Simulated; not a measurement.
**LiNd: one candidate of a structure search**

The task: take a trial cell of LiNd to zero force and stress.

Method: DFT PBE, scalar-relativistic, plane waves, PAW; 4f electrons in the core of a trivalent norm-conserving potential.

### 1 The starting structure

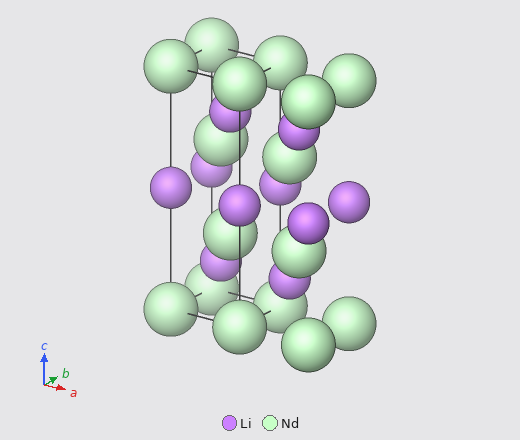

Start, viewed slightly off an axis; lithium purple, neodymium light green. 2×1×1 cells are drawn. Atoms on the faces are drawn again on the opposite ones. The cell drawn here is the conventional one.

Coordinates:

```xyz
2
Lattice="1.9192 1.1081 2.8738 -1.9192 1.1081 2.8738 0.0000 -2.2161 2.8738" Properties=species:S:1:pos:R:3 pbc="T T T"
Li    0.0000    0.0000    4.3107
Nd    0.0000    0.0000    0.0000
```

The cell is invented: species swapped into a database cell of VO (R-3m, No. 166), with Nd on the V sites and Li on the O sites. Its size is a rough estimate.

### 2 A first look at the guess

Input file input.yaml:

```yaml
crystal:
  lattice:
    - [1.91923055, 1.10806828, 2.87382743]
    - [-1.91923055, 1.10806828, 2.87382743]
    - [0.0, -2.21613655, 2.87382743]
  atoms:
    - { symbol: Li, position: [0.5, 0.5, 0.5] }
    - { symbol: Nd, position: [0.0, 0.0, 0.0] }
basis:
  ecutwfc: 660
kpoints:
  mp_grid: { grid: [6, 6, 6] }
hamiltonian:
  xc: pbe
  pseudopotentials:
    kind: paw
    paw: { Nd: "pseudopotentials/pbe/nc/lanthanide_3plus/Nd.nc.paw" }
scf:
  occupations: { method: gaussian, width: 0.1 }
  lower_state_search: "off"
output:
  forces: true
  stress: true
  eigenvalues: true
```

Run with:

```console
$ dft run input.yaml --threads 1 --pin off --max-ram 2560MiB --backend cpu --events-out ev --progress --plain --runs-dir out
```

Standard output:

```text
[... 31 lines left out ...]
SCF 1 converged in 6 iterations: F = -1242.536117 eV  dr2 = 4.27e-8
SCF converged after 6 iterations
Free energy (F): -1242.536117 eV
Harris-Foulkes:  -1242.536117 eV  (|F-HF|=3.16e-8)
Internal energy: -1242.523962 eV  (E = F + TS)
E sigma→0 (E₀):  -1242.530040 eV
Entropy (-TS):   -0.012155 eV (-6.077 meV/atom)
Fermi energy:    11.824495 eV
--- Per-component energies (eV) ---
  E_band       = -118.798295
  E_kinetic    = 272.576258
  E_local      = -466.784935  (includes V_loc(G=0)·N_el)
  E_nonlocal   = 19.875151
  E_hartree    = 132.947136
  E_xc         = -268.174142
  E_vxc        = -197.768161  (∫ρ·V_xc dr)
  E_paw        = -21.139024  (= ΣΔE_a)
  E_vpaw       = -12.591050  (= ΣTr[D̂ρ^β])
  E_aug_tail   = -0.000050  (compensation charges beyond the density's cutoff)
  E_ewald      = -911.824356
  E_smearing   = -0.012155  (= −TS)
  E_closure    = 0.000000  (closes the sum)
  Σ components = -1242.536117   (vs F -1242.536117, Δ=0.00e0)
--- Forces (eV/Å), atoms counted from 1 ---
  atom   1  Li    -0.00000000     0.00000000     0.00000000
  atom   2  Nd    -0.00000000    -0.00000000     0.00000000
  max |Σ_I F_I| component: 2.47e-32 eV/Å
--- Stress (GPa, compression-positive) ---
       24.177605       0.000000      -0.000000
        0.000000      24.177605      -0.000000
       -0.000000      -0.000000      14.965067
  P = ⅓ Tr σ = 21.1068 GPa (211.068 kbar)
--- Band table (eV; the first three rows and the last of 32) ---
  k-point 0: bands = ["-34.8895", "-25.5592", "-6.3990", "-6.3990", "-6.2377", "7.8461", "12.6476", "12.6476", "13.8705", "15.0830", "15.0830"]
  k-point 1: bands = ["-34.8878", "-25.5381", "-6.6309", "-6.4148", "-6.2901", "8.3982", "12.2342", "12.6572", "13.7520", "14.4384", "14.7506"]
  k-point 2: bands = ["-34.8845", "-25.4954", "-7.0949", "-6.4459", "-6.3566", "8.9710", "11.8844", "12.6201", "12.8229", "15.3449", "16.1236"]
  k-point 31: bands = ["-34.8815", "-25.4246", "-7.3662", "-6.5830", "-6.5830", "8.8652", "11.3359", "11.3359", "14.6513", "17.4245", "17.4245"]
```

Wall time 1.6 s (1 thread of Arm Neoverse V1, shared host); peak memory 0.28 GiB.

Read-out: pressure 21.1 GPa, largest force 0.00 eV/Å, gap on this mesh none (metal). A guess like this is first relaxed loosely on the coarse mesh.

### 3 Rough relaxation on the coarse mesh

Changes to input.yaml since step 2:

```diff
@@ -24 +24,6 @@
   eigenvalues: true
+relax:
+  adjacent_minimum: "off"
+  f_tol: 0.04
+  max_steps: 70
+  cell: { stress_tol: 0.4 }
```

Run with:

```console
$ dft run input.yaml --threads 1 --pin off --max-ram 2560MiB --backend cpu --events-out ev --progress --plain --runs-dir out
```

Standard output:

```text
Warning: RAYON_NUM_THREADS=1 ignored (pool sized by the plan → 1); use --threads N
Nd: read from a norm-conserving record beside PAW files; such a site has no one-centre terms, and under a hybrid no exact exchange with its core (scaled_semilocal), whatever hamiltonian.pseudopotentials.frozen_core_exchange says
Engine: dft, aarch64-unknown-linux-gnu
Pseudopotentials: kind: paw
Pseudopotential: Li, paw, valence charge 3, recommended cutoff 420 eV (normal), Li.paw
Pseudopotential: Nd, nc, valence charge 11, recommended cutoff 653.07327 eV (normal), <dir>
Functional definition: PBE
  parameter kappa = 0.804
  parameter beta = 0.06672455060314922
  exchange = pbe_x(kappa = kappa, mu = beta*pi^2/3)
  correlation = pbe_c(beta = beta)
Crystal: 2 atoms, lattice volume = 36.670 Å³
Basis set: ecut = 660 eV, 1405 PW (Γ), exchange–correlation on 64×64×64 points (8 copies of the dense FFT grid, shifted against one another)
Bands: 11, of which v1, the nominal top of the filled ones, is band 7 counted from 1 (6 counted from 0)
Symmetry: 12 space group operations
Space group: R-3m (ITA 166), of the structure as read, at distance tolerance 3.3e-5 Å
k-points: 32 of 216
Non-local potential: Li, projectors of the file, l = 0: 3, l = 1: 2, l = 2: 1
Non-local potential: Nd, projectors of the file, l = 0: 2, l = 1: 2, l = 2: 2, l = 3: 1
PAW form: soft (Blöchl's): semilocal exchange-correlation on the pseudo side does not see the compensation charge
PAW one-centre angular grid: Li, 110 points (default); XC on 64 Gauss nodes
Initial density: superposition of atomic densities (chi_scale 0.1, normalization cell, long waves kept (reshape's long-wave potential 0.00 eV rms))
Initial wavefunctions: pseudopotential atomic-orbital guess
Functional: x = pbe(κ = 0.804, μ = 0.2195149727645171), c = pbe(β = 0.06672455060314922)
SCF iter   1: F=—  HF=-1242.641251 eV  |F-HF|=—  |Δ(HF+E_count)|=         —  Δρ=1.63e-2  dr2=9.85e-2  ethr=3.10e-3  ⟨swp⟩=5.2  Hψ=1884  notcnv=0
preconditioner: auto → none  [metal: Δε(μ)=0.008 eV  Ē_g=14.330 eV  σ=0.100 eV  W_gap=0.05  n_scr=8 (ndim 8)  ℏωp=19.4 eV  f_vac=0.000  D(μ)=2.46/eV (n_scr^D=26)  sad-step TF]
SCF iter   2: F=—  HF=-1242.556727 eV  |F-HF|=—  |Δ(HF+E_count)|=   8.45e-2  Δρ=9.01e-3  dr2=3.15e-2  ethr=7.04e-4  ⟨swp⟩=2.0  Hψ=710  notcnv=0  defer=2
SCF iter   3: F=—  HF=-1242.536142 eV  |F-HF|=—  |Δ(HF+E_count)|=   2.06e-2  Δρ=9.15e-4  dr2=2.98e-4  ethr=2.25e-4  ⟨swp⟩=2.1  Hψ=671  notcnv=0  defer=2
SCF iter   4: F=—  HF=-1242.536120 eV  |F-HF|=—  |Δ(HF+E_count)|=   2.17e-5  Δρ=3.54e-4  dr2=2.22e-5  ethr=2.13e-6  ⟨swp⟩=2.5  Hψ=576  notcnv=0  defer=2
SCF iter   5: F=—  HF=-1242.536118 eV  |F-HF|=—  |Δ(HF+E_count)|=   2.61e-6  Δρ=5.12e-5  dr2=1.36e-6  ethr=1.59e-7  ⟨swp⟩=2.0  Hψ=574  notcnv=0  defer=2
SCF iter   6: F=-1242.536117 eV  HF=-1242.536117 eV  |F-HF|=3.16e-8  |Δ(HF+E_count)|=   5.32e-7  Δρ=9.07e-6  dr2=4.26e-8  ethr=7.14e-10  ⟨swp⟩=6.2  Hψ=1800  notcnv=0
SCF 1 converged in 6 iterations: F = -1242.536117 eV  dr2 = 4.26e-8
relax step   1: F+E_penalty+E_count = -1242.53611695 eV  Δ(F+E_penalty+E_count) = +0.000e0 eV  max|allowed force component| = 4.470e-30 eV/Å  Δτ_max = 0.0000 Å  P = +21.107 GPa  Ω = 36.670 Å³  (6 SCF iters, dr2 threshold 1.00e-7 eV, accepted)
Crystal: 2 atoms, lattice volume = 41.515 Å³
Basis set: ecut = 660 eV, 1627 PW (Γ), exchange–correlation on 64×64×64 points (8 copies of the dense FFT grid, shifted against one another)
Initial density: handed on by an earlier stage of this run
Initial wavefunctions: those handed on with the density
iter 1 solved again at ethr=7.84e-5 eV; its pass at ethr=3.10e-3 eV (dr2=1.10e-2 eV) is discarded
SCF iter   1: F=—  HF=-1243.071712 eV  |F-HF|=—  |Δ(HF+E_count)|=         —  Δρ=5.05e-3  dr2=1.02e-2  ethr=7.84e-5  ⟨swp⟩=1.5  Hψ=2806  notcnv=0
preconditioner: auto → none  [metal: Δε(μ)=0.074 eV  Ē_g=3.630 eV  σ=0.100 eV  W_gap=0.40  n_scr=8 (ndim 8)  ℏωp=11.5 eV  f_vac=0.000  D(μ)=2.85/eV (n_scr^D=26)]
SCF iter   2: F=—  HF=-1243.067895 eV  |F-HF|=—  |Δ(HF+E_count)|=   3.82e-3  Δρ=1.87e-3  dr2=1.25e-3  ethr=7.31e-5  ⟨swp⟩=2.6  Hψ=551  notcnv=0
SCF iter   3: F=—  HF=-1243.067599 eV  |F-HF|=—  |Δ(HF+E_count)|=   2.96e-4  Δρ=3.78e-4  dr2=3.68e-5  ethr=8.91e-6  ⟨swp⟩=2.2  Hψ=572  notcnv=0
SCF iter   4: F=—  HF=-1243.067606 eV  |F-HF|=—  |Δ(HF+E_count)|=   6.87e-6  Δρ=5.68e-5  dr2=8.27e-7  ethr=2.63e-7  ⟨swp⟩=3.0  Hψ=582  notcnv=0
SCF iter   5: F=-1243.067606 eV  HF=-1243.067606 eV  |F-HF|=7.91e-9  |Δ(HF+E_count)|=   3.85e-7  Δρ=7.99e-6  dr2=2.80e-8  ethr=1.43e-9  ⟨swp⟩=6.8  Hψ=1846  notcnv=0
SCF 2 converged in 5 iterations: F = -1243.067606 eV  dr2 = 2.80e-8
relax step   2: F+E_penalty+E_count = -1243.06760634 eV  Δ(F+E_penalty+E_count) = -5.315e-1 eV  max|allowed force component| = 4.076e-30 eV/Å  Δτ_max = 0.0000 Å  P = +13.007 GPa  Ω = 41.515 Å³  energy of the carried Pulay correction = -1.335e-4 eV  (5 SCF iters, dr2 threshold 2.00e-7 eV, accepted)
Crystal: 2 atoms, lattice volume = 46.110 Å³
Basis set: ecut = 660 eV, 1753 PW (Γ), exchange–correlation on 64×64×64 points (8 copies of the dense FFT grid, shifted against one another)
iter 1 solved again at ethr=4.39e-5 eV; its pass at ethr=3.10e-3 eV (dr2=6.14e-3 eV) is discarded
SCF iter   1: F=—  HF=-1243.406044 eV  |F-HF|=—  |Δ(HF+E_count)|=         —  Δρ=3.59e-3  dr2=5.89e-3  ethr=4.39e-5  ⟨swp⟩=2.2  Hψ=2847  notcnv=0
preconditioner: auto → Kerker (q_TF=auto, 2.237 Å⁻¹)  [metal: Δε(μ)=0.053 eV  Ē_g=3.367 eV  σ=0.100 eV  W_gap=0.28  n_scr=14 (ndim 8)  ℏωp=10.9 eV  f_vac=0.000  D(μ)=3.11/eV (n_scr^D=26)]
SCF iter   2: F=—  HF=-1243.404762 eV  |F-HF|=—  |Δ(HF+E_count)|=   1.28e-3  Δρ=2.15e-3  dr2=2.40e-3  ethr=4.21e-5  ⟨swp⟩=1.0  Hψ=352  notcnv=0
SCF iter   3: F=—  HF=-1243.404079 eV  |F-HF|=—  |Δ(HF+E_count)|=   6.83e-4  Δρ=3.14e-4  dr2=7.97e-5  ethr=1.71e-5  ⟨swp⟩=2.0  Hψ=576  notcnv=0
SCF iter   4: F=—  HF=-1243.404062 eV  |F-HF|=—  |Δ(HF+E_count)|=   1.76e-5  Δρ=5.65e-5  dr2=1.19e-6  ethr=5.69e-7  ⟨swp⟩=2.1  Hψ=454  notcnv=0
SCF iter   5: F=-1243.404062 eV  HF=-1243.404062 eV  |F-HF|=5.26e-10  |Δ(HF+E_count)|=   1.89e-7  Δρ=1.12e-5  dr2=3.93e-8  ethr=1.43e-9  ⟨swp⟩=7.1  Hψ=1891  notcnv=0
SCF 3 converged in 5 iterations: F = -1243.404062 eV  dr2 = 3.93e-8
relax step   3: F+E_penalty+E_count = -1243.40406165 eV  Δ(F+E_penalty+E_count) = -3.365e-1 eV  max|allowed force component| = 6.048e-30 eV/Å  Δτ_max = 0.0000 Å  P = +7.741 GPa  Ω = 46.110 Å³  energy of the carried Pulay correction = -2.461e-4 eV  (5 SCF iters, dr2 threshold 2.00e-7 eV, accepted)
[... from here on, the SCF cycles and remarks between the steps are left out ...]
relax step   4: F+E_penalty+E_count = -1243.61662452 eV  Δ(F+E_penalty+E_count) = -2.126e-1 eV  max|allowed force component| = 2.794e-30 eV/Å  Δτ_max = 0.0000 Å  P = +4.237 GPa  Ω = 50.348 Å³  energy of the carried Pulay correction = -3.402e-4 eV  (5 SCF iters, dr2 threshold 2.00e-7 eV, accepted)
relax step   5: F+E_penalty+E_count = -1243.76514303 eV  Δ(F+E_penalty+E_count) = -1.485e-1 eV  max|allowed force component| = 2.087e-30 eV/Å  Δτ_max = 0.0000 Å  P = +2.725 GPa  Ω = 51.542 Å³  energy of the carried Pulay correction = -3.671e-4 eV  (6 SCF iters, dr2 threshold 2.00e-7 eV, accepted)
relax step   6: F+E_penalty+E_count = -1243.90423945 eV  Δ(F+E_penalty+E_count) = -1.391e-1 eV  max|allowed force component| = 1.288e-29 eV/Å  Δτ_max = 0.0000 Å  P = +0.690 GPa  Ω = 53.719 Å³  energy of the carried Pulay correction = -4.126e-4 eV  (5 SCF iters, dr2 threshold 2.00e-7 eV, accepted)
relax step   7: F+E_penalty+E_count = -1244.00504174 eV  Δ(F+E_penalty+E_count) = -1.008e-1 eV  max|allowed force component| = 3.944e-30 eV/Å  Δτ_max = 0.0000 Å  P = -0.065 GPa  Ω = 53.546 Å³  energy of the carried Pulay correction = -4.112e-4 eV  (4 SCF iters, dr2 threshold 2.00e-7 eV, accepted)
relax step   8: F+E_penalty+E_count = -1244.08744262 eV  Δ(F+E_penalty+E_count) = -8.240e-2 eV  max|allowed force component| = 1.808e-30 eV/Å  Δτ_max = 0.0000 Å  P = -0.136 GPa  Ω = 52.295 Å³  energy of the carried Pulay correction = -3.881e-4 eV  (4 SCF iters, dr2 threshold 2.00e-7 eV, accepted)
relax step   9: F+E_penalty+E_count = -1244.14505445 eV  Δ(F+E_penalty+E_count) = -5.761e-2 eV  max|allowed force component| = 1.150e-30 eV/Å  Δτ_max = 0.0000 Å  P = +0.241 GPa  Ω = 50.622 Å³  energy of the carried Pulay correction = -3.555e-4 eV  (4 SCF iters, dr2 threshold 2.00e-7 eV, accepted)
relax step  10: F+E_penalty+E_count = -1244.15547517 eV  Δ(F+E_penalty+E_count) = -1.042e-2 eV  max|allowed force component| = 1.052e-30 eV/Å  Δτ_max = 0.0000 Å  P = -0.659 GPa  Ω = 50.894 Å³  energy of the carried Pulay correction = -3.626e-4 eV  (4 SCF iters, dr2 threshold 2.00e-7 eV, accepted)
relax step  11: F+E_penalty+E_count = -1244.15794025 eV  Δ(F+E_penalty+E_count) = -2.465e-3 eV  max|allowed force component| = 2.630e-31 eV/Å  Δτ_max = 0.0000 Å  P = +0.035 GPa  Ω = 50.205 Å³  energy of the carried Pulay correction = -3.479e-4 eV  (4 SCF iters, dr2 threshold 2.00e-7 eV, accepted)
relax step  12: F+E_penalty+E_count = -1244.31757969 eV  Δ(F+E_penalty+E_count) = -1.596e-1 eV  max|allowed force component| = 8.677e-30 eV/Å  Δτ_max = 0.0000 Å  P = +2.977 GPa  Ω = 50.205 Å³  stress off target by 4.27e0 GPa  SCF on the basis re-selected at this cell (its energy is not comparable with the rows above)  (6 SCF iters)
relax step  13: F+E_penalty+E_count = -1244.38170975 eV  Δ(F+E_penalty+E_count) = -6.413e-2 eV  max|allowed force component| = 1.792e-31 eV/Å  Δτ_max = 0.0000 Å  P = +1.267 GPa  Ω = 53.094 Å³  energy of the carried Pulay correction = -1.248e-4 eV  (5 SCF iters, dr2 threshold 2.00e-7 eV, accepted)
relax step  14: F+E_penalty+E_count = -1244.39701278 eV  Δ(F+E_penalty+E_count) = -1.530e-2 eV  max|allowed force component| = 8.217e-33 eV/Å  Δτ_max = 0.0000 Å  P = +0.089 GPa  Ω = 55.356 Å³  energy of the carried Pulay correction = -2.662e-4 eV  (4 SCF iters, dr2 threshold 2.00e-7 eV, accepted)
iter 1 solved again at ethr=7.57e-8 eV; its pass at ethr=3.10e-3 eV (dr2=1.06e-5 eV) is discarded
SCF iter   1: F=—  HF=-1244.397237 eV  |F-HF|=—  |Δ(HF+E_count)|=         —  Δρ=5.99e-5  dr2=1.61e-7  ethr=7.57e-8  ⟨swp⟩=4.0  Hψ=3029  notcnv=0
preconditioner: auto → none  [metal: Δε(μ)=0.085 eV  Ē_g=3.001 eV  σ=0.100 eV  W_gap=0.41  n_scr=6 (ndim 8)  ℏωp=10.0 eV  f_vac=0.000  D(μ)=3.23/eV (n_scr^D=26)]
SCF iter   2: F=—  HF=-1244.397238 eV  |F-HF|=—  |Δ(HF+E_count)|=   8.95e-7  Δρ=3.03e-5  dr2=4.07e-8  ethr=1.15e-9  ⟨swp⟩=2.0  Hψ=582  notcnv=0
SCF iter   3: F=—  HF=-1244.397240 eV  |F-HF|=—  |Δ(HF+E_count)|=   2.00e-6  Δρ=2.69e-6  dr2=2.56e-9  ethr=2.91e-10  ⟨swp⟩=2.0  Hψ=583  notcnv=0
SCF iter   4: F=-1244.397240 eV  HF=-1244.397240 eV  |F-HF|=2.71e-10  |Δ(HF+E_count)|=   9.43e-9  Δρ=4.41e-7  dr2=2.57e-11  ethr=9.14e-12  ⟨swp⟩=5.9  Hψ=1580  notcnv=0
SCF 15 converged in 4 iterations: F = -1244.397240 eV  dr2 = 2.57e-11
relax step  15: F+E_penalty+E_count = -1244.39723984 eV  Δ(F+E_penalty+E_count) = -2.271e-4 eV  max|allowed force component| = 5.259e-31 eV/Å  Δτ_max = 0.0000 Å  P = +0.094 GPa  Ω = 55.356 Å³  stress off target by 1.16e-1 GPa  SCF on the basis re-selected at this cell (its energy is not comparable with the rows above)  (4 SCF iters)
basis re-selected at this cell: Δ(F+E_penalty+E_count) = -2.271e-4 eV, ΔP = +0.004 GPa vs the last step (what re-selecting the basis moved, of the pressure what is left beyond the Pulay correction that the steps carried, after the strain that the cell walked since its last selection, with what the two solves' SCF thresholds leave and, on support functions, any second-order correction that the steps lacked; it is no measure of the basis error at this ecutwfc). This SCF's stress stands 1.16e-1 GPa from its target on what of the cell is left free (relax.cell.stress_tol is 4.00e-1 GPa) and its largest allowed force component is 5.26e-31 eV/Å (relax.f_tol is 4.00e-2 eV/Å): within both
SCF converged after 4 iterations
Free energy (F): -1244.397240 eV
Harris-Foulkes:  -1244.397240 eV  (|F-HF|=2.71e-10)
Internal energy: -1244.381077 eV  (E = F + TS)
E sigma→0 (E₀):  -1244.389159 eV
Entropy (-TS):   -0.016162 eV (-8.081 meV/atom)
Fermi energy:    7.076260 eV
--- Per-component energies (eV) ---
  E_band       = -188.446803
  E_kinetic    = 260.627847
  E_local      = -621.242581  (includes V_loc(G=0)·N_el)
  E_nonlocal   = 19.089492
  E_hartree    = 178.581031
  E_xc         = -263.591722
  E_vxc        = -191.481348  (∫ρ·V_xc dr)
  E_paw        = -21.045855  (= ΣΔE_a)
  E_vpaw       = -12.602214  (= ΣTr[D̂ρ^β])
  E_aug_tail   = -0.000051  (compensation charges beyond the density's cutoff)
  E_ewald      = -796.799238
  E_smearing   = -0.016162  (= −TS)
  E_closure    = -0.000000  (closes the sum)
  Σ components = -1244.397240   (vs F -1244.397240, Δ=0.00e0)
--- Forces (eV/Å), atoms counted from 1 ---
  atom   1  Li     0.00000000     0.00000000     0.00000000
  atom   2  Nd     0.00000000    -0.00000000     0.00000000
  max |Σ_I F_I| component: 1.05e-30 eV/Å
--- Stress (GPa, compression-positive) ---
        0.082538       0.000000      -0.000000
        0.000000       0.082538       0.000000
       -0.000000       0.000000       0.115972
  P = ⅓ Tr σ = 0.0937 GPa (0.937 kbar)
--- Band table (eV; the first three rows and the last of 32) ---
  k-point 0: bands = ["-38.5741", "-31.1470", "-12.0418", "-12.0415", "-12.0415", "3.3245", "6.7253", "6.7253", "11.0254", "11.0273", "11.0273"]
  k-point 1: bands = ["-38.5740", "-31.1408", "-12.1442", "-12.0325", "-12.0323", "3.6689", "6.8596", "6.9325", "10.0609", "10.0629", "11.0871"]
  k-point 2: bands = ["-38.5737", "-31.1284", "-12.3417", "-12.0140", "-12.0138", "4.4389", "7.0909", "7.1634", "9.0644", "9.0669", "11.2132"]
  k-point 31: bands = ["-38.5727", "-31.0733", "-12.3357", "-12.3357", "-12.3355", "5.9661", "5.9661", "5.9683", "11.9845", "12.5521", "12.5521"]
--- Relaxed structure (13 steps of the walk, 13 accepted, 2 SCFs on fresh bases) ---
  F+E_penalty+E_count = -1244.39723984 eV   max|allowed force component| = 5.259e-31 eV/Å   (the final SCF, on the basis selected at the relaxed cell)
  cell:  # Å, volume = 55.3561 Å³
    - [2.6954854933794667, 1.5562392764748914, 2.1993837149919844]
    - [-2.6954854933794667, 1.5562392764748914, 2.1993837149919844]
    - [-4.376147138316601e-34, -3.1124785491232076, 2.1993837176995923]
  atoms:
    - { symbol: Li, position: [0.5, 0.5, 0.5] }
    - { symbol: Nd, position: [1.4268866639095513e-34, 1.4530192333343715e-34, 1.4760925789382312e-34] }
```

Run time: 28 s. Hardware: 1 thread of Arm Neoverse V1, shared host; peak memory 0.32 GiB.

Step by step:

| step | E - E(step 1) (eV/cell) | largest force component (eV/Å) | pressure (GPa) | volume (Å³) |
| --- | --- | --- | --- | --- |
| 1 | 0.0000 | 0.0000 | 21.11 | 36.67 |
| 2 | -0.5315 | 0.0000 | 13.01 | 41.52 |
| 3 | -0.8679 | 0.0000 | 7.74 | 46.11 |
| 4 | -1.0805 | 0.0000 | 4.24 | 50.35 |
| 5 | -1.2290 | 0.0000 | 2.72 | 51.54 |
| 6 | -1.3681 | 0.0000 | 0.69 | 53.72 |
| 7 | -1.4689 | 0.0000 | -0.07 | 53.55 |
| 8 | -1.5513 | 0.0000 | -0.14 | 52.30 |
| 9 | -1.6089 | 0.0000 | 0.24 | 50.62 |
| 10 | -1.6194 | 0.0000 | -0.66 | 50.89 |
| 11 | -1.6218 | 0.0000 | 0.03 | 50.20 |
| 12 | -1.7815 | 0.0000 | 2.98 | 50.20 |
| 13 | -1.8456 | 0.0000 | 1.27 | 53.09 |
| 14 | -1.8609 | 0.0000 | 0.09 | 55.36 |
| 15 | -1.8611 | 0.0000 | 0.09 | 55.36 |

Step 1 is the start. Steps 12, 15 each repeat the geometry before them on a plane-wave basis chosen anew, so the energy can jump there without any move.

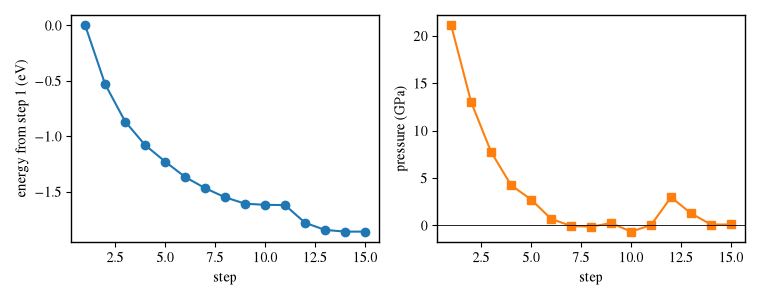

Energy and pressure along the relaxation.

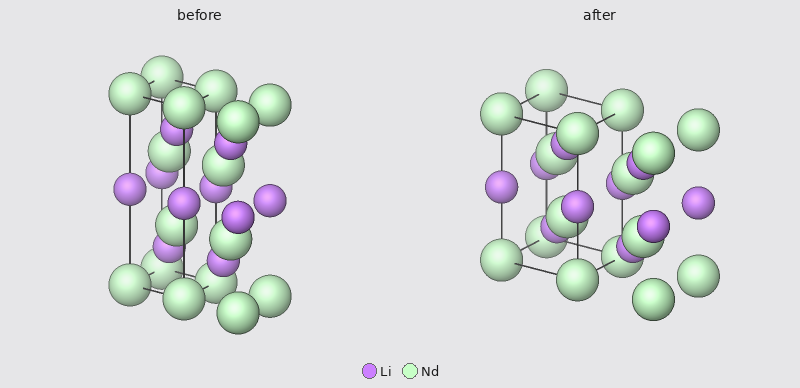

Before and after, at one scale.

Lengths and angles in the start's conventional setting:

|  | before | after | change |
| --- | --- | --- | --- |
| a (Å) | 3.838 | 5.391 | +40.4 % |
| b (Å) | 3.838 | 5.391 | +40.4 % |
| c (Å) | 8.621 | 6.598 | -23.5 % |
| volume (Å³/atom) | 18.33 | 27.68 | +51.0 % |
| shortest distance (Å) | 2.641 | 3.299 | +24.9 % |
| space group (0.01 Å) | R-3m | Pm-3m | changed |

Forces and stress were held to the start's 12 operations: a distortion of lower symmetry was not tested.

(Part 1 of 2 ends here.)
